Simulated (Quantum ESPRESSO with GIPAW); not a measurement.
# Why O(1) and O(2) differ in the NMR of C₅H₈O₃

C₅H₈O₃ in the monoclinic space group C2/c. The magnetic shielding tensors come from a GIPAW calculation (PBEsol, Quantum ESPRESSO), after the atoms had been relaxed in the given cell. The method adds up four parts: the currents of the core electrons, of the valence electrons as smooth waves, and two corrections for what these waves miss close to the nucleus, one diamagnetic and one paramagnetic.

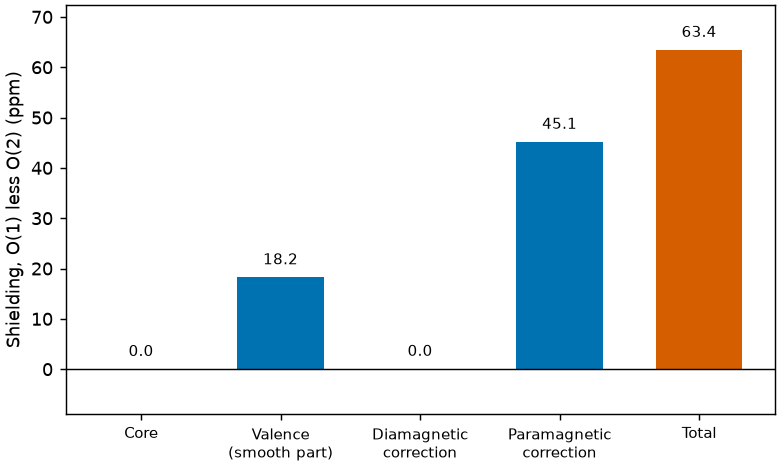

```
site               neighbours   core  valence  diamagnetic corr. paramagnetic corr. shielding (ppm)
O(2)          one C at 1.22 Å  270.5      9.7               17.5              −256.0             41.7
O(1)  two C at 1.34 to 1.46 Å  270.5     28.0               17.5              −210.9            105.1
```

O(1) is shielded by 63.4 ppm more than O(2). Most of this, 45.1 ppm, comes from the paramagnetic correction. The core, though it shields strongly, is taken from the free atom and drops out of the difference. The paramagnetic part depends on how easily the field mixes filled with empty states around the atom, which is where neighbours and bonds tell.

Wall times in the study that this comes from, which may hold more runs than are used here (PBEsol, H8C5O3, 32 atoms, k-mesh 3×3×2, cutoff 55 Ry), all on 4 MPI ranks of Arm Neoverse V1, shared host:

| program | run | wall time |
| --- | --- | --- |
| Quantum ESPRESSO's pw.x | SCF | 2.2 min |
| Quantum ESPRESSO's gipaw.x | NMR shieldings | 18 min |

Each time is that of one step. Some steps read the files of earlier runs, which need not all be listed here.

[This study's Quantum ESPRESSO runs used a patched development version (8.0dev).]
